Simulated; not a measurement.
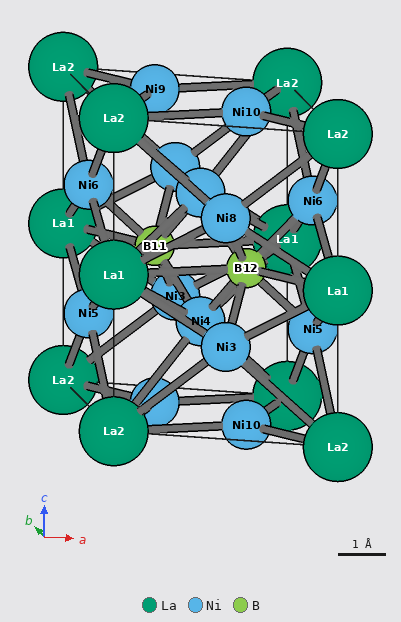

The structure as given in the input (ball-and-stick view of the cell of the calculation, seen slightly off an axis; atoms are numbered from 1 in the order of the input).

**LaNi$_{4}$B: single-point calculation (part 1 of 2)**

The run: single-point calculation of LaNi$_{4}$B (P6/mmm, 12 atoms in the cell). Method and program: DFT, r2SCAN, plane waves, PAW, spin-polarised.

The structure derives from an entry of the Crystallography Open Database. Figures and captions count atoms from 1; the log counts them from 0 in places.

## Input file
```yaml
crystal:
  lattice:
    - [5.073134897631, 0.0, 0.0]
    - [-2.536567448815, 4.393463698173, 0.0]
    - [0.0, 0.0, 6.935816821]
  atoms:
    - { symbol: La, position: [0.0, 0.0, 0.5] }
    - { symbol: La, position: [0.0, 0.0, 0.0] }
    - { symbol: Ni, position: [0.5, 0.0, 0.2946136569], spin: 0.8 }
    - { symbol: Ni, position: [0.5, 0.5, 0.2946136569], spin: 0.8 }
    - { symbol: Ni, position: [0.0, 0.5, 0.2946136569], spin: 0.8 }
    - { symbol: Ni, position: [0.0, 0.5, 0.7053863431], spin: 0.8 }
    - { symbol: Ni, position: [0.5, 0.5, 0.7053863431], spin: 0.8 }
    - { symbol: Ni, position: [0.5, 0.0, 0.7053863431], spin: 0.8 }
    - { symbol: Ni, position: [0.3333333333333, 0.6666666666667, 0.0], spin: 0.8 }
    - { symbol: Ni, position: [0.6666666666667, 0.3333333333333, 0.0], spin: 0.8 }
    - { symbol: B, position: [0.3333333333333, 0.6666666666667, 0.5] }
    - { symbol: B, position: [0.6666666666667, 0.3333333333333, 0.5] }
basis:
  ecutwfc: "18.4 Ry"
  ecutrho_ratio: 4
kpoints:
  mp_grid: { grid: [6, 6, 4], shift: [0.5, 0.5, 0.5] }
hamiltonian:
  xc: r2scan
scf:
  occupations: { method: gaussian, width: 0.05 }
  mixing: { algorithm: broyden, beta: 0.9, ndim: 2 }
output:
  forces: true
  stress: true
  write_density: true
  write_potential: true
  elf: true
  volumetric_format: npy
magnetization:
  spin_polarized: true
```

Launched with:
```bash
dft run input.yaml --threads 4 --pin off --max-ram 8192MiB --backend cpu --events-out ev --progress --plain --runs-dir out
```

## Output
```
Warning: basis.ecutwfc = 250.34475346308957 eV is below the records' recommended 500 eV, and the density's cutoff is lower with it unless basis.ecutrho_ratio is high enough to keep the records' density cutoff: compare with a run at a higher cutoff
Warning: basis.ecutrho_ratio = 4 (ecutrho = 1001.3790138523583 eV) is below the records' recommended 2000 eV
Warning: crystal.symmetry: narrowed to the stabiliser of the k-point mesh — unitary ops 24 → 8; excluded 16 operations that carry a point of the 6×6×4 mesh (shift [0.5, 0.5, 0.5]) off the mesh (the run samples exactly the mesh kpoints.mp_grid names, as under crystal.symmetry.detect: false, and its converged state has the mesh's symmetry, not the crystal's; ε∞, the Born charges and the force constants of a linear response (`dielectric:` by the response, `phonons.method: dfpt`) are averaged over those of the crystal's operations that the state keeps within a tolerance, where `mesh_tensors`, `unaveraged_element` or `gamma_mean_max_change_ev_ang2` stands beside them; a row that `dielectric.field_direction` solves alone is averaged likewise, with nothing beside; a Γ-centred mesh of equal divisions is mapped onto itself by every operation and keeps the whole group, as does a half-shifted one under kpoints.further_shifts: images)
Engine: dft, x86_64-unknown-linux-gnu
Pseudopotentials: kind: paw
Pseudopotential: La, paw, valence charge 11, recommended cutoff 500 eV (meta_gga), La.paw
Pseudopotential: Ni, paw, valence charge 18, recommended cutoff 500 eV (meta_gga), Ni.paw
Pseudopotential: B, paw, valence charge 3, recommended cutoff 500 eV (meta_gga), B.paw
Functional definition: r2SCAN
  parameter k0 = 0.174
  parameter k1 = 0.065
  parameter a1 = 4.9479
  exchange = r2scan_x(k0 = k0, k1 = k1, a1 = a1)
  correlation = r2scan_c
Crystal: 12 atoms, lattice volume = 154.590 Å³
Basis set: ecut = 250.34475346308957 eV, 1397 PW (Γ), exchange–correlation on 108×108×144 points (64 copies of the dense FFT grid, shifted against one another)
Bands: 108, of which v1, the nominal top of the filled ones, is band 86 counted from 1 (85 counted from 0)
Symmetry: 8 space group operations
k-points: 24 of 144
Non-local potential: La, projectors of the file, l = 0: 3, l = 1: 2, l = 2: 2, l = 3: 3
Non-local potential: Ni, projectors of the file, l = 0: 3, l = 1: 2, l = 2: 3, l = 3: 1
Non-local potential: B, projectors of the file, l = 0: 2, l = 1: 2, l = 2: 1
PAW form: soft (Blöchl's): semilocal exchange-correlation on the pseudo side does not see the compensation charge
PAW frozen core: La, regenerated for the run's functional (the file was generated under x = pbe(κ = 0.804, μ = 0.2195149727645171), c = pbe(β = 0.06672455060314922))
PAW frozen core: Ni, regenerated for the run's functional (the file was generated under x = pbe(κ = 0.804, μ = 0.2195149727645171), c = pbe(β = 0.06672455060314922))
PAW frozen core: B, regenerated for the run's functional (the file was generated under x = pbe(κ = 0.804, μ = 0.2195149727645171), c = pbe(β = 0.06672455060314922))
PAW one-centre angular grid: La, 974 points (default); XC on 160 Gauss nodes
PAW one-centre angular grid: Ni, 590 points (default); XC on 160 Gauss nodes
PAW one-centre angular grid: B, 302 points (default); XC on 160 Gauss nodes
Initial density: superposition of atomic densities (chi_scale 0.1, normalization cell, long waves kept (reshape's long-wave potential 0.00 eV rms))
Starting moments: Σ|m| = 6.4 μB on 8 of 12 sites
Initial wavefunctions: pseudopotential atomic-orbital guess
Functional: x = r2scan, c = r2scan; τ floored in thin density (d = 2e-4 eV/Å³)
SCF iter   1: F=—  HF=-59592.776869 eV  |F-HF|=—  |Δ(HF+E_count)|=         —  Δρ=1.30e-1 (↑1.15e-1 ↓1.30e-1)  dr2=7.36e1  dr2_τ=3.02e-1  dr2_m=3.37e-1  M=5.380 μB ∫|m|=6.879 μB  β_m=1.00  ethr=3.10e-3  ⟨swp⟩=5.1  Hψ=15884  notcnv=0  defer=1
Mixer restart at iter 1: flushing history
preconditioner: auto → Kerker (q_TF=auto, 2.777 Å⁻¹)  [metal: Δε(μ)=0.005 eV  Ē_g=6.635 eV  σ=0.050 eV  W_gap=0.05  n_scr=54 (ndim 2)  ℏωp=30.5 eV  f_vac=0.000  D(μ)=16.98/eV (n_scr^D=236)]
spin=Collinear: Kerker preconditioning applied to the charge; magnetization (m = ρ↑ − ρ↓) channel mixes plain (no charge-response kernel on spin).
SCF iter   2: F=—  HF=-59599.135089 eV  |F-HF|=—  |Δ(HF+E_count)|=    6.36e0  Δρ=2.08e-1 (↑1.91e-1 ↓2.08e-1)  dr2=1.31e2  dr2_τ=2.29e-1  dr2_m=1.95e-1  M=4.224 μB ∫|m|=6.100 μB  β_m=1.00  ethr=3.10e-3  ⟨swp⟩=4.0  Hψ=15644  notcnv=0  defer=638  κ⁻¹=1.0e0(r=1)
SCF iter   3: F=—  HF=-59579.545256 eV  |F-HF|=—  |Δ(HF+E_count)|=    1.96e1  Δρ=5.20e-2 (↑3.65e-2 ↓5.20e-2)  dr2=9.02e0  dr2_τ=2.79e-2  dr2_m=1.21e-1  M=4.136 μB ∫|m|=6.087 μB  β_m=1.00  ethr=3.10e-3  ⟨swp⟩=3.0  Hψ=13022  notcnv=0  defer=646  κ⁻¹=5.9e-3(r=2)
SCF iter   4: F=—  HF=-59585.603944 eV  |F-HF|=—  |Δ(HF+E_count)|=    6.06e0  Δρ=5.38e-2 (↑3.31e-2 ↓5.38e-2)  dr2=8.96e0  dr2_τ=1.04e-2  dr2_m=1.67e-1  M=3.573 μB ∫|m|=5.484 μB  β_m=1.00  ethr=3.10e-3  ⟨swp⟩=2.0  Hψ=6376  notcnv=0  defer=649  κ⁻¹=2.8e-3(r=2)
SCF iter   5: F=—  HF=-59588.617407 eV  |F-HF|=—  |Δ(HF+E_count)|=    3.01e0  Δρ=3.58e-2 (↑1.02e-2 ↓3.58e-2)  dr2=3.05e0  dr2_τ=2.99e-3  dr2_m=2.62e-1  M=2.544 μB ∫|m|=4.542 μB  β_m=1.00  ethr=3.10e-3  ⟨swp⟩=2.0  Hψ=8407  notcnv=0  defer=636  κ⁻¹=1.1e-1(r=2)
SCF iter   6: F=—  HF=-59589.243306 eV  |F-HF|=—  |Δ(HF+E_count)|=   6.26e-1  Δρ=2.64e-2 (↑6.41e-3 ↓2.64e-2)  dr2=1.17e0  dr2_τ=2.05e-3  dr2_m=2.16e-1  M=1.369 μB ∫|m|=3.344 μB  β_m=1.00  ethr=1.77e-3  ⟨swp⟩=2.0  Hψ=7417  notcnv=0  defer=663  κ⁻¹=7.7e-2(r=2)
SCF iter   7: F=—  HF=-59589.687083 eV  |F-HF|=—  |Δ(HF+E_count)|=         —  Δρ=1.54e-2 (↑1.08e-2 ↓1.54e-2)  dr2=5.03e-1  dr2_τ=9.70e-4  dr2_m=8.15e-2  M=0.304 μB ∫|m|=1.300 μB  β_m=0.90  ethr=6.79e-4  ⟨swp⟩=3.5  Hψ=8749  notcnv=0  defer=665
Mixer restart at iter 7: flushing history
SCF iter   8: F=—  HF=-59589.879253 eV  |F-HF|=—  |Δ(HF+E_count)|=   1.92e-1  Δρ=1.71e-2 (↑1.71e-2 ↓1.36e-2)  dr2=6.38e-1  dr2_τ=9.57e-4  dr2_m=4.61e-2  M=0.238 μB ∫|m|=0.852 μB  β_m=1.00  ethr=2.93e-4  ⟨swp⟩=2.7  Hψ=10311  notcnv=0  defer=668  κ⁻¹=1.0e0(r=1)
SCF iter   9: F=—  HF=-59589.690699 eV  |F-HF|=—  |Δ(HF+E_count)|=   1.89e-1  Δρ=5.07e-3 (↑5.01e-3 ↓5.07e-3)  dr2=4.04e-2  dr2_τ=1.45e-4  dr2_m=2.73e-2  M=0.204 μB ∫|m|=0.683 μB  β_m=1.00  ethr=2.93e-4  ⟨swp⟩=2.0  Hψ=9504  notcnv=0  defer=668  κ⁻¹=4.3e-3(r=2)
SCF iter  10: F=—  HF=-59589.702971 eV  |F-HF|=—  |Δ(HF+E_count)|=   1.23e-2  Δρ=1.10e-3 (↑1.10e-3 ↓1.06e-3)  dr2=1.48e-3  dr2_τ=1.06e-5  dr2_m=1.42e-3  M=0.064 μB ∫|m|=0.139 μB  β_m=1.00  ethr=2.35e-5  ⟨swp⟩=2.0  Hψ=8452  notcnv=0  defer=667  κ⁻¹=3.0e-2(r=2)
SCF iter  11: F=—  HF=-59589.703695 eV  |F-HF|=—  |Δ(HF+E_count)|=   7.24e-4  Δρ=6.97e-4 (↑5.99e-4 ↓6.97e-4)  dr2=2.03e-3  dr2_τ=3.53e-6  dr2_m=6.55e-5  M=0.018 μB ∫|m|=0.027 μB  β_m=1.00  ethr=8.63e-7  ⟨swp⟩=2.0  Hψ=7730  notcnv=0  defer=667  κ⁻¹=1.1e-2(r=2)
SCF iter  12: F=—  HF=-59589.705071 eV  |F-HF|=—  |Δ(HF+E_count)|=   1.38e-3  Δρ=4.35e-4 (↑2.90e-4 ↓4.35e-4)  dr2=9.13e-5  dr2_τ=7.29e-7  dr2_m=1.57e-4  M=0.017 μB ∫|m|=0.056 μB  β_m=1.00  ethr=8.63e-7  ⟨swp⟩=2.2  Hψ=8483  notcnv=0  defer=667  κ⁻¹=3.5e-1(r=2)
SCF iter  13: F=—  HF=-59589.705116 eV  |F-HF|=—  |Δ(HF+E_count)|=   4.50e-5  Δρ=2.97e-4 (↑2.97e-4 ↓1.74e-4)  dr2=1.41e-4  dr2_τ=2.70e-7  dr2_m=4.74e-5  M=0.010 μB ∫|m|=0.030 μB  β_m=1.00  ethr=5.31e-8  ⟨swp⟩=2.0  Hψ=9167  notcnv=0  defer=667  κ⁻¹=7.9e-2(r=2)
SCF iter  14: F=—  HF=-59589.705106 eV  |F-HF|=—  |Δ(HF+E_count)|=   1.07e-5  Δρ=2.09e-4 (↑1.44e-4 ↓2.09e-4)  dr2=3.70e-5  dr2_τ=1.69e-7  dr2_m=3.64e-5  M=0.009 μB ∫|m|=0.026 μB  β_m=1.00  ethr=5.31e-8  ⟨swp⟩=2.0  Hψ=9112  notcnv=0  defer=667  κ⁻¹=5.9e-2(r=2)
SCF iter  15: F=—  HF=-59589.705116 eV  |F-HF|=—  |Δ(HF+E_count)|=   1.06e-5  Δρ=1.74e-4 (↑1.74e-4 ↓1.74e-4)  dr2=9.91e-5  dr2_τ=8.83e-8  dr2_m=2.48e-6  M=0.003 μB ∫|m|=0.006 μB  β_m=1.00  ethr=2.15e-8  ⟨swp⟩=2.0  Hψ=9140  notcnv=0  defer=667  κ⁻¹=6.2e-1(r=2)
SCF iter  16: F=—  HF=-59589.705112 eV  |F-HF|=—  |Δ(HF+E_count)|=   4.22e-6  Δρ=9.90e-5 (↑9.90e-5 ↓8.07e-5)  dr2=1.20e-5  dr2_τ=5.20e-8  dr2_m=7.70e-6  M=0.004 μB ∫|m|=0.012 μB  β_m=1.00  ethr=2.15e-8  ⟨swp⟩=2.0  Hψ=9140  notcnv=0  defer=667  κ⁻¹=4.4e-2(r=2)
SCF iter  17: F=—  HF=-59589.705111 eV  |F-HF|=—  |Δ(HF+E_count)|=   1.03e-6  Δρ=7.01e-5 (↑3.99e-5 ↓7.01e-5)  dr2=7.31e-6  dr2_τ=1.38e-8  dr2_m=1.72e-6  M=0.002 μB ∫|m|=0.005 μB  β_m=1.00  ethr=7.00e-9  ⟨swp⟩=2.0  Hψ=9036  notcnv=0  defer=667  κ⁻¹=7.0e-2(r=2)
SCF iter  18: F=—  HF=-59589.705110 eV  |F-HF|=—  |Δ(HF+E_count)|=   4.50e-7  Δρ=4.50e-5 (↑4.50e-5 ↓3.08e-5)  dr2=1.35e-6  dr2_τ=8.46e-9  dr2_m=1.60e-6  M=0.002 μB ∫|m|=0.005 μB  β_m=1.00  ethr=4.25e-9  ⟨swp⟩=2.0  Hψ=9042  notcnv=0  defer=667  κ⁻¹=1.4e-1(r=2)
SCF iter  19: F=—  HF=-59589.705111 eV  |F-HF|=—  |Δ(HF+E_count)|=   6.80e-7  Δρ=2.55e-5 (↑2.25e-5 ↓2.55e-5)  dr2=1.61e-7  dr2_τ=3.68e-9  dr2_m=7.86e-7  M=0.001 μB ∫|m|=0.004 μB  β_m=1.00  ethr=7.84e-10  ⟨swp⟩=2.0  Hψ=9128  notcnv=0  defer=667  κ⁻¹=4.4e-2(r=2)
SCF iter  20: F=—  HF=-59589.705112 eV  |F-HF|=—  |Δ(HF+E_count)|=   5.89e-7  Δρ=1.88e-5 (↑1.67e-5 ↓1.88e-5)  dr2=9.60e-7  dr2_τ=1.19e-9  dr2_m=1.64e-7  M=0.001 μB ∫|m|=0.002 μB  β_m=1.00  ethr=9.38e-11  ⟨swp⟩=2.0  Hψ=9135  notcnv=0  defer=667  κ⁻¹=3.9e-1(r=2)
SCF iter  21: F=—  HF=-59589.705112 eV  |F-HF|=—  |Δ(HF+E_count)|=   1.39e-8  Δρ=1.64e-5 (↑1.64e-5 ↓9.58e-6)  dr2=2.54e-7  dr2_τ=8.58e-10  dr2_m=1.43e-7  M=0.001 μB ∫|m|=0.002 μB  β_m=1.00  ethr=9.38e-11  ⟨swp⟩=2.0  Hψ=9332  notcnv=0  defer=667  κ⁻¹=1.7e-1(r=2)
SCF iter  22: F=—  HF=-59589.705112 eV  |F-HF|=—  |Δ(HF+E_count)|=   6.37e-9  Δρ=1.29e-5 (↑7.92e-6 ↓1.29e-5)  dr2=3.16e-7  dr2_τ=4.53e-10  dr2_m=4.75e-8  M=0.000 μB ∫|m|=0.001 μB  β_m=1.00  ethr=9.38e-11  ⟨swp⟩=2.0  Hψ=9136  notcnv=0  defer=667  κ⁻¹=2.7e-1(r=2)
SCF iter  23: F=—  HF=-59589.705112 eV  |F-HF|=—  |Δ(HF+E_count)|=   5.41e-8  Δρ=6.58e-6 (↑6.58e-6 ↓6.02e-6)  dr2=7.79e-8  dr2_τ=1.95e-10  dr2_m=3.83e-8  M=0.000 μB ∫|m|=0.001 μB  β_m=1.00  ethr=9.38e-11  ⟨swp⟩=2.0  Hψ=9130  notcnv=0  defer=667  κ⁻¹=7.3e-2(r=2)
SCF iter  24: F=—  HF=-59589.705112 eV  |F-HF|=—  |Δ(HF+E_count)|=   6.09e-9  Δρ=4.76e-6 (↑4.76e-6 ↓4.09e-6)  dr2=1.47e-8  dr2_τ=8.96e-11  dr2_m=2.24e-8  M=0.000 μB ∫|m|=0.001 μB  β_m=1.00  ethr=4.53e-11  ⟨swp⟩=2.0  Hψ=7326  notcnv=0  defer=667  κ⁻¹=1.7e-1(r=2)
SCF iter  25: F=—  HF=-59589.705112 eV  |F-HF|=—  |Δ(HF+E_count)|=   4.61e-9  Δρ=3.51e-6 (↑2.61e-6 ↓3.51e-6)  dr2=1.45e-8  dr2_τ=5.47e-11  dr2_m=9.99e-9  M=0.000 μB ∫|m|=0.000 μB  β_m=1.00  ethr=8.54e-12  ⟨swp⟩=2.0  Hψ=9036  notcnv=0  defer=667  κ⁻¹=1.0e-1(r=2)
SCF iter  26: F=—  HF=-59589.705112 eV  |F-HF|=—  |Δ(HF+E_count)|=   1.98e-9  Δρ=2.93e-6 (↑2.93e-6 ↓1.82e-6)  dr2=1.49e-8  dr2_τ=2.22e-11  dr2_m=2.14e-9  M=0.000 μB ∫|m|=0.000 μB  β_m=1.00  ethr=8.41e-12  ⟨swp⟩=2.0  Hψ=9038  notcnv=0  defer=667  κ⁻¹=2.5e-1(r=2)
SCF iter  27: F=—  HF=-59589.705112 eV  |F-HF|=—  |Δ(HF+E_count)|=  6.18e-10  Δρ=2.24e-6 (↑1.78e-6 ↓2.24e-6)  dr2=1.03e-8  dr2_τ=1.56e-11  dr2_m=1.57e-9  M=0.000 μB ∫|m|=0.000 μB  β_m=1.00  ethr=8.41e-12  ⟨swp⟩=2.0  Hψ=9130  notcnv=0  defer=667  κ⁻¹=2.4e-1(r=2)
SCF iter  28: F=—  HF=-59589.705112 eV  |F-HF|=—  |Δ(HF+E_count)|=   1.36e-9  Δρ=9.23e-7 (↑9.23e-7 ↓4.74e-7)  dr2=1.92e-9  dr2_τ=1.05e-11  dr2_m=4.73e-10  M=0.000 μB ∫|m|=0.000 μB  β_m=1.00  ethr=6.02e-12  ⟨swp⟩=10.6  Hψ=32668  notcnv=0  κ⁻¹=8.2e-2(r=2)
SCF iter  29: F=—  HF=-59589.705112 eV  |F-HF|=—  |Δ(HF+E_count)|=   1.24e-9  Δρ=1.94e-6 (↑1.94e-6 ↓1.68e-6)  dr2=1.87e-8  dr2_τ=2.07e-11  dr2_m=2.21e-10  M=0.000 μB ∫|m|=0.000 μB  β_m=1.00  ethr=1.12e-12  ⟨swp⟩=6.5  Hψ=23821  notcnv=0  κ⁻¹=9.6e-2(r=2)
SCF iter  30: F=-59589.705112 eV  HF=-59589.705112 eV  |F-HF|=3.56e-9  |Δ(HF+E_count)|=  6.55e-10  Δρ=8.69e-7 (↑8.69e-7 ↓7.70e-7)  dr2=3.88e-9  dr2_τ=5.02e-12  dr2_m=1.18e-10  M=0.000 μB ∫|m|=0.000 μB  ethr=1.12e-12  ⟨swp⟩=6.1  Hψ=23271  notcnv=0
SCF 1 converged in 30 iterations: F = -59589.705112 eV  dr2 = 3.88e-9
  greatest PAW one-centre occupation: 1.011 electrons in one spin orbital (limit 2), on the Ni atom at site 9 (counted from 0), in its partial waves of l = 1
```

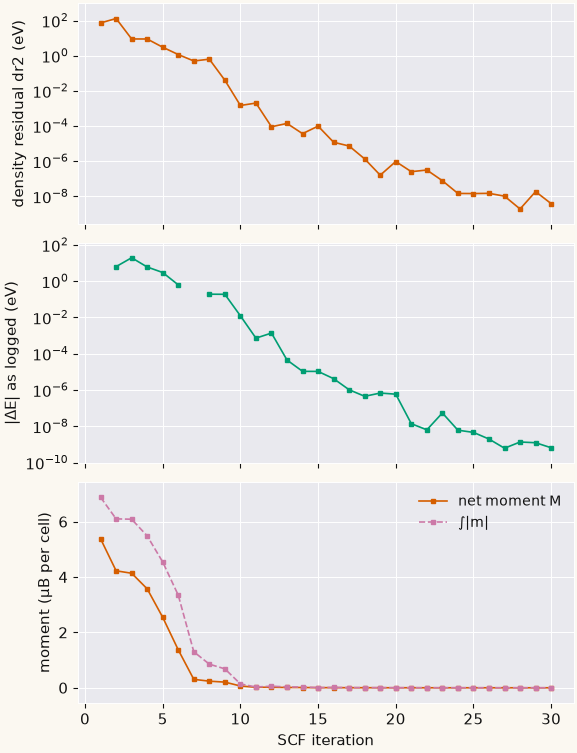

Convergence of the self-consistent field: density residual dr2, size of the energy change and magnetic moment against the SCF iteration. The residual falls unevenly and jumps up by a factor of two or more 3 times on the way down. The net moment goes from 5.4 to 0.0 μB per cell, and ∫|m| falls to zero.

```
WARN: the starting moments were not kept: the SCF closed with an absolute magnetisation of 8.3e-5 μB, where they sum to 6.4 μB in size (8 sites). That is at most 0.1 of that sum. Measured as dr2_m measures the in/out step, that magnetisation stands 1.4e-9 eV from none, at or under the dr2_threshold of 1.0e-7 eV: it is no larger than a step whose dr2_m would equal this threshold. The system may hold no moment; this SCF shows only that its start led to no more than that. To try another start: raise the starting moments (crystal.atoms[].spin, magnetization.per_species, magnetization.initial_magnetization, or on a non-collinear deck that types none of these the spinor_matrix: blocks that start its atoms; where the total moment is fixed, keep their sum and leave initial_magnetization as it is; typed ones take the place of any that the run laid by itself, positive ones on a crystal's lanthanoids without a Hubbard term where scf.initial_density.shell_occupations: [] is typed) or, if the notice of its spin-set hold's release reads "site moments contracting" or "site moments show no strong build", lengthen the hold (scf.mixing.spin_hold: { on: { confirm: 4 } }). Each may lead to a state that holds a moment. A second SCF, from the converged charge density, with the starting moments and any scf.initial_density.shell_occupations laid on it anew, would have followed, and was not run: the deck does not ask for one (magnetization.retry_lost_moments is false, the default). To let it run, set magnetization.retry_lost_moments: true and run the deck again, where that key's refused combinations let it; where memory then withholds it, that run's warning says so.
this state was not tested for a lower state beside it, because the mixer in use, unlike msr1, does not test its closes by its own steps (another_mixer; see scf.mixing.algorithm and scf.lower_state_search)
SCF converged after 30 iterations
Magnetization: 0.0000 μB (86.0000 up, 86.0000 down)
```

The run behind this (12 atoms in its input) took 15 s of wall time on 4 threads of AMD EPYC 9B45 (Zen 5), with a peak memory of 0.9 GiB. The host was shared with other jobs. The program was a development build.
